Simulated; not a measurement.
# Ac (Actinium, Fm-3m): phonons at finite temperature

Aim: the vibrations and stability of Actinium with thermal and zero-point motion included.

Calculated with an electronic-structure code; DFT PBE, scalar-relativistic, plane waves, norm-conserving pseudopotentials (unnamed code's own file for Ac).

## (1) The starting structure

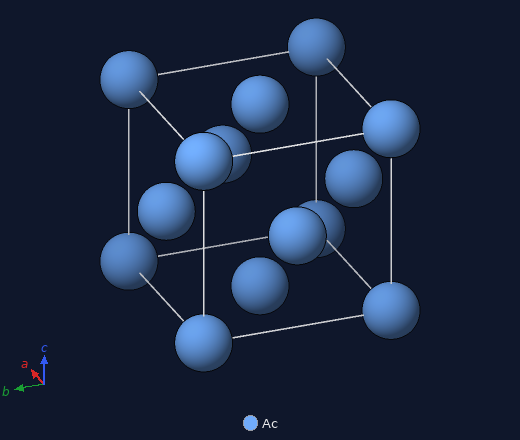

The cell as given, from a free direction (actinium blue). This picture shows the conventional cell, with its axes. Some periodic images of atoms are drawn too.

## (2) Probe on a coarse mesh

A cheap single point shows whether the cell is a metal or an insulator and how far it is from rest; that sets the k-mesh and the occupations of what follows.

File input.yaml:

```yaml
crystal:
  lattice:
    - [0.0, 2.6555, 2.6555]
    - [2.6555, 0.0, 2.6555]
    - [2.6555, 2.6555, 0.0]
  atoms:
    - { symbol: Ac, position: [0.0, 0.0, 0.0] }
kpoints:
  mp_grid: { grid: [6, 6, 6] }
hamiltonian:
  xc: pbe
  pseudopotentials: { kind: nc, accuracy: standard }
scf:
  occupations: { method: gaussian, width: 0.1 }
  lower_state_search: "off"
output:
  forces: true
  stress: true
  eigenvalues: true
```

Command:

```
$ dft run input.yaml --threads 18 --pin off --max-ram 92160MiB --backend cuda --events-out ev --progress --plain --runs-dir out --max-vram 78GiB
```

Numbers of over 12 decimals in the logs are rounded to 6 here.

What it wrote:

```text
Engine: dft, aarch64-unknown-linux-gnu
Pseudopotentials: kind: nc
Pseudopotential: Ac, nc, valence charge 21, recommended cutoff 850 eV (normal), Ac.nc.paw
Functional definition: PBE
  parameter kappa = 0.804
  parameter beta = 0.066725
  exchange = pbe_x(kappa = kappa, mu = beta*pi^2/3)
  correlation = pbe_c(beta = beta)
device memory: the entry about to start is reckoned to put 0.9 GiB on a device that reports 170.3 GiB free (of which the cap on the GPU budget leaves the run 78.0 GiB)
GPU FFT provider: cuFFT
GPU libraries: cuBLAS 13.8.1, cuFFT 12.4.0, cuSOLVER 12.3.2
GPU matrix products: emulated (plane waves: as basis.precision tells), large ones in fixed point in workspaces of 1.00 GiB
Crystal: 1 atoms, lattice volume = 37.451 Å³
Basis set: ecut = 850 eV, 2085 PW (Γ), exchange–correlation on 72×72×72 points (8 copies of the dense FFT grid, shifted against one another)
Bands: 15, of which v1, the nominal top of the filled ones, is band 11 counted from 1 (10 counted from 0)
Symmetry: 48 space group operations
Space group: Fm-3m (ITA 225), of the structure as read, at distance tolerance 3.3e-5 Å
k-points: 16 of 216
Non-local potential: Ac, projectors of the file, l = 0: 2, l = 1: 2, l = 2: 2, l = 3: 2
Initial density: superposition of atomic densities (chi_scale 0.1, normalization cell)
Initial wavefunctions: pseudopotential atomic-orbital guess
GPU buffer pool allocated for 46656 grid points (all kernels)
GPU transforms: local potential and band sums: pruned to the plane-wave sphere, on 36×36×36
Functional: x = pbe(κ = 0.804, μ = 0.219515), c = pbe(β = 0.066725)
SCF iter   1: F=—  HF=-4226.823584 eV  |F-HF|=—  |Δ(HF+E_count)|=         —  Δρ=1.24e-2  dr2=7.77e-2  ethr=3.10e-3  ⟨swp⟩=11.7  Hψ=2320  notcnv=0
preconditioner: auto → none  [insulator: Δε(μ)=0.166 eV  Ē_g=13.052 eV  σ=0.100 eV  W_gap=0.61  n_scr=14 (ndim 8)  ℏωp=18.2 eV  f_vac=0.000  D(μ)=1.33/eV (n_scr^D=14)  ε∞_Penn≈2.9]
SCF iter   2: F=—  HF=-4226.793164 eV  |F-HF|=—  |Δ(HF+E_count)|=   3.04e-2  Δρ=4.26e-3  dr2=5.59e-3  ethr=3.70e-4  ⟨swp⟩=4.1  Hψ=679  notcnv=0
SCF iter   3: F=—  HF=-4226.792258 eV  |F-HF|=—  |Δ(HF+E_count)|=   9.06e-4  Δρ=1.03e-3  dr2=2.29e-4  ethr=2.66e-5  ⟨swp⟩=2.0  Hψ=318  notcnv=0
SCF iter   4: F=—  HF=-4226.792157 eV  |F-HF|=—  |Δ(HF+E_count)|=   1.01e-4  Δρ=9.54e-5  dr2=1.36e-6  ethr=1.09e-6  ⟨swp⟩=2.5  Hψ=368  notcnv=0
SCF iter   5: F=—  HF=-4226.792588 eV  |F-HF|=—  |Δ(HF+E_count)|=   4.31e-4  Δρ=2.06e-5  dr2=4.96e-8  ethr=4.76e-10  ⟨swp⟩=13.3  Hψ=2250  notcnv=0
SCF iter   6: F=-4226.792588 eV  HF=-4226.792588 eV  |F-HF|=1.46e-10  |Δ(HF+E_count)|=   7.50e-9  Δρ=2.77e-6  dr2=5.28e-10  ethr=2.36e-10  ⟨swp⟩=4.0  Hψ=964  notcnv=0
SCF 1 converged in 6 iterations: F = -4226.792588 eV  dr2 = 5.28e-10
SCF converged after 6 iterations
Free energy (F): -4226.792588 eV
Harris-Foulkes:  -4226.792588 eV  (|F-HF|=1.46e-10)
Internal energy: -4226.785888 eV  (E = F + TS)
E sigma→0 (E₀):  -4226.789238 eV
Entropy (-TS):   -0.006700 eV (-6.700 meV/atom)
Fermi energy:    15.978352 eV
--- Per-component energies (eV) ---
  E_band       = -569.658175
  E_kinetic    = 1529.311931
  E_local      = -3055.260185  (includes V_loc(G=0)·N_el)
  E_nonlocal   = -436.581104
  E_hartree    = 933.882735
  E_xc         = -457.130858
  E_vxc        = -474.894180  (∫ρ·V_xc dr)
  E_ewald      = -2741.008407
  E_smearing   = -0.006700  (= −TS)
  E_closure    = 0.000000  (closes the sum)
  Σ components = -4226.792588   (vs F -4226.792588, Δ=0.00e0)
--- Forces (eV/Å), atoms counted from 1 ---
  atom   1  Ac     0.00000000    -0.00000000     0.00000000
  max |Σ_I F_I| component: 3.27e-25 eV/Å
--- Stress (GPa, compression-positive) ---
        7.116992      -0.000000      -0.000000
       -0.000000       7.116992       0.000000
       -0.000000       0.000000       7.116992
  P = ⅓ Tr σ = 7.1170 GPa (71.170 kbar)
--- Band table (eV; the first three rows and the last of 16) ---
  k-point 0: bands = [... 7 lower, 2.0138, 2.0138, 11.7957, 17.7804, 17.7804, 17.7804, 18.4909, 20.1911]
  k-point 1: bands = [... 7 lower, 1.9410, 1.9410, 12.7882, 16.7261, 18.0019, 18.0019, 19.4884, 19.5130]
  k-point 2: bands = [... 7 lower, 1.8004, 1.8004, 13.7314, 17.5981, 17.7380, 17.7380, 18.8620, 19.9365]
  k-point 15: bands = [... 7 lower, 0.8756, 1.1739, 14.5742, 15.5127, 18.2531, 18.6259, 20.6572, 20.7468]
```

It took 0.76 s on 1 × NVIDIA GB200 with 18 threads of Arm Neoverse V2, shared host; peak memory 0.97 GiB; 1 s of CPU time.

The column dr2 measures how far the density is from self-consistency, as an energy; F and HF (Harris–Foulkes) agree once it is small.

Numbers from this step:

* pressure: 7.117 GPa
* volume per atom: 37.45 Å³/atom
* gap on the k-mesh: 0 eV

The start is under 7.1 GPa at this level and looks like a metal on this mesh.

## (3) Single point at the given cell, occupations Gaussian, smearing width 0.1 eV

The cell is kept at the size of the database entry and symmetry fixes every atom, so there is nothing to relax; the run only refines mesh or occupations.

Edit input.yaml of step 2 so:

```diff
@@ -8,3 +8,3 @@
 kpoints:
-  mp_grid: { grid: [6, 6, 6] }
+  mp_grid: { grid: [14, 14, 14] }
 hamiltonian:
```

The mesh is denser.

What it wrote:

```text
[...]
GPU FFT provider: cuFFT
GPU libraries: cuBLAS 13.8.1, cuFFT 12.4.0, cuSOLVER 12.3.2
[...]
Crystal: 1 atoms, lattice volume = 37.451 Å³
Basis set: ecut = 850 eV, 2085 PW (Γ), exchange–correlation on 72×72×72 points (8 copies of the dense FFT grid, shifted against one another)
Bands: 15, of which v1, the nominal top of the filled ones, is band 11 counted from 1 (10 counted from 0)
Symmetry: 48 space group operations
[...]
k-points: 104 of 2744
[...]
GPU buffer pool allocated for 46656 grid points (all kernels)
[...]
SCF iter   1: F=—  HF=-4226.821369 eV  |F-HF|=—  |Δ(HF+E_count)|=         —  Δρ=1.21e-2  dr2=7.72e-2  ethr=3.10e-3  ⟨swp⟩=13.3  Hψ=16505  notcnv=0
[...]
SCF iter   6: F=-4226.788622 eV  HF=-4226.788622 eV  |F-HF|=5.88e-9  |Δ(HF+E_count)|=   1.44e-7  Δρ=7.85e-6  dr2=1.39e-8  ethr=4.76e-10  ⟨swp⟩=8.9  Hψ=13622  notcnv=0
SCF 1 converged in 6 iterations: F = -4226.788622 eV  dr2 = 1.39e-8
SCF converged after 6 iterations
Free energy (F): -4226.788622 eV
[...]
Internal energy: -4226.776664 eV  (E = F + TS)
E sigma→0 (E₀):  -4226.782643 eV
Entropy (-TS):   -0.011958 eV (-11.958 meV/atom)
Fermi energy:    16.090543 eV
[...]
--- Stress (GPa, compression-positive) ---
        6.233310       0.000000      -0.000000
        0.000000       6.233310       0.000000
        0.000000      -0.000000       6.233310
  P = ⅓ Tr σ = 6.2333 GPa (62.333 kbar)
--- Band table (eV; the first three rows and the last of 104) ---
  k-point 0: bands = [... 7 lower, 1.9976, 1.9976, 11.7964, 17.7688, 17.7688, 17.7688, 18.4704, 20.1819]
  k-point 1: bands = [... 7 lower, 1.9830, 1.9830, 12.0103, 17.3111, 17.8275, 17.8275, 19.0077, 19.9297]
  k-point 2: bands = [... 7 lower, 1.9426, 1.9426, 12.5655, 16.8148, 17.9566, 17.9566, 19.4984, 19.5815]
  k-point 103: bands = [... 7 lower, 0.6808, 1.1456, 15.0275, 16.1837, 17.3878, 17.9681, 20.6949, 20.7306]
```

It took 0.96 s on 1 × NVIDIA GB200 with 18 threads; peak memory 0.95 GiB; 1.9 s of CPU time.

Numbers from this step:

```yaml
pressure: 6.233 GPa
```

The static pressure at this volume is 6.2 GPa, so this functional's own equilibrium cell is larger.

## (4) The given cell once more, occupations Methfessel-Paxton, smearing width 0.2 eV

The cell is kept at the size of the database entry and symmetry fixes every atom, so there is nothing to relax; the run only refines mesh or occupations.

Edit input.yaml of step 3 so:

```diff
@@ -13,3 +13,3 @@
 scf:
-  occupations: { method: gaussian, width: 0.1 }
+  occupations: { method: methfessel_paxton, width: 0.2 }
   lower_state_search: "off"
```

What it wrote:

```text
[...]
GPU FFT provider: cuFFT
GPU libraries: cuBLAS 13.8.1, cuFFT 12.4.0, cuSOLVER 12.3.2
[...]
Crystal: 1 atoms, lattice volume = 37.451 Å³
Basis set: ecut = 850 eV, 2085 PW (Γ), exchange–correlation on 72×72×72 points (8 copies of the dense FFT grid, shifted against one another)
Bands: 15, of which v1, the nominal top of the filled ones, is band 11 counted from 1 (10 counted from 0)
Symmetry: 48 space group operations
[...]
k-points: 104 of 2744
[...]
GPU buffer pool allocated for 46656 grid points (all kernels)
[...]
SCF iter   1: F=—  HF=-4226.818455 eV  |F-HF|=—  |Δ(HF+E_count)|=         —  Δρ=1.21e-2  dr2=7.72e-2  ethr=3.10e-3  ⟨swp⟩=12.7  Hψ=15769  notcnv=0
[...]
SCF iter   6: F=-4226.785548 eV  HF=-4226.785548 eV  |F-HF|=8.31e-10  |Δ(HF+E_count)|=   5.05e-8  S|Δr|=    0.00e0  Δρ=7.33e-6  dr2=1.50e-8  ethr=4.76e-10  ⟨swp⟩=10.0  Hψ=14296  notcnv=0
SCF 1 converged in 6 iterations: F = -4226.785548 eV  dr2 = 1.50e-8
SCF converged after 6 iterations
Stability not checked: this state was not tested for a lower state beside it, because cold or Methfessel-Paxton smearing, or corrected tetrahedra, fill the levels in a way that the test cannot read (fill_not_monotonic; see scf.lower_state_search)
Free energy (F): -4226.785548 eV
[...]
Internal energy: -4226.779201 eV  (E = F + TS)
E sigma→0 (E₀):  -4226.783961 eV
Entropy (-TS):   -0.006347 eV (-6.347 meV/atom)
Fermi energy:    16.092875 eV
[...]
--- Stress (GPa, compression-positive) ---
        6.235071      -0.000000       0.000000
        0.000000       6.235071       0.000000
       -0.000000      -0.000000       6.235071
  P = ⅓ Tr σ = 6.2351 GPa (62.351 kbar)
--- Band table (eV; the first three rows and the last of 104) ---
  k-point 0: bands = [... 7 lower, 1.9973, 1.9973, 11.7964, 17.7687, 17.7687, 17.7687, 18.4702, 20.1818]
  k-point 1: bands = [... 7 lower, 1.9827, 1.9827, 12.0104, 17.3110, 17.8274, 17.8274, 19.0074, 19.9295]
  k-point 2: bands = [... 7 lower, 1.9424, 1.9424, 12.5655, 16.8146, 17.9565, 17.9565, 19.4982, 19.5814]
  k-point 103: bands = [... 7 lower, 0.6805, 1.1453, 15.0276, 16.1835, 17.3876, 17.9681, 20.6947, 20.7303]
```

It took 1.2 s on 1 × NVIDIA GB200 with 18 threads; peak memory 0.9 GiB; 2 s of CPU time.

This step gave:

```
pressure : 6.235 GPa
```

The static pressure at this volume is 6.2 GPa, so this functional's own equilibrium cell is larger.

[end of part 1 of 2]

[Logs are printed without paths, hosts, clocks, repeated set-up lines and the standing remarks that a program may print on its own settings, such as how far it seeks lower states.]

[Hosts, paths, dates, database ids (printed as entryN), source tags and the programs' standing remarks are cut or masked in the printed files.]

[A step with changed settings may run another functional than the one named; its input shows which.]

[Pressures of single members of a volume series are the stress at the run's cutoff; with an incomplete basis they can lie off −dE/dV of the same runs, and they are not shown converged.]
